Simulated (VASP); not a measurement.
# Structure of CrB₄

CrB₄ (space group Immm, No. 71); a = 2.810 Å, b = 4.681 Å and c = 5.430 Å. This is the relaxed structure, by LDA in VASP.

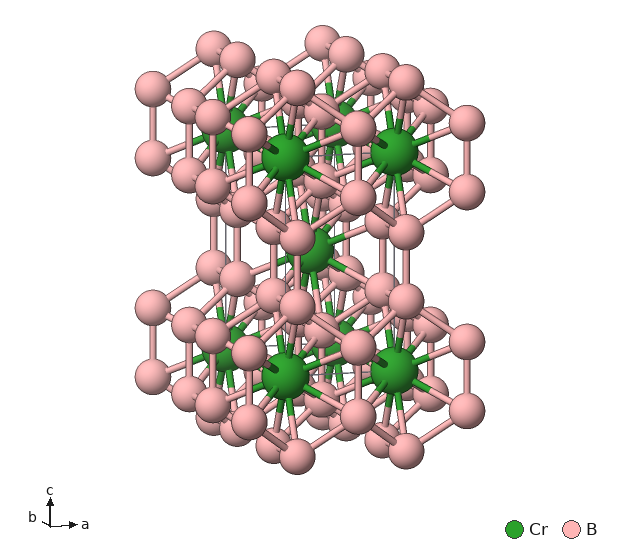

Atoms beyond the cell are drawn where they complete the neighbours of those inside.

Each Cr has twelve B neighbours, 2.07–2.18 Å away. Each B is bound to four B and three Cr. Taken together, the bonds run through the whole crystal in three dimensions.

The conventional cell holds 2 formula units in 71.4 Å³, which makes a density of 4.43 g/cm³. The relaxed cell's volume is 4.5 % smaller than the measured one.

Cost of the run (VASP, cell relaxation, LDA, spin-polarised, CrB4, 5 atoms, k-mesh 9×9×9, cutoff 520 eV): 3.6 min of wall time on 2 MPI ranks of Intel Xeon 6975P-C (Granite Rapids), shared host.
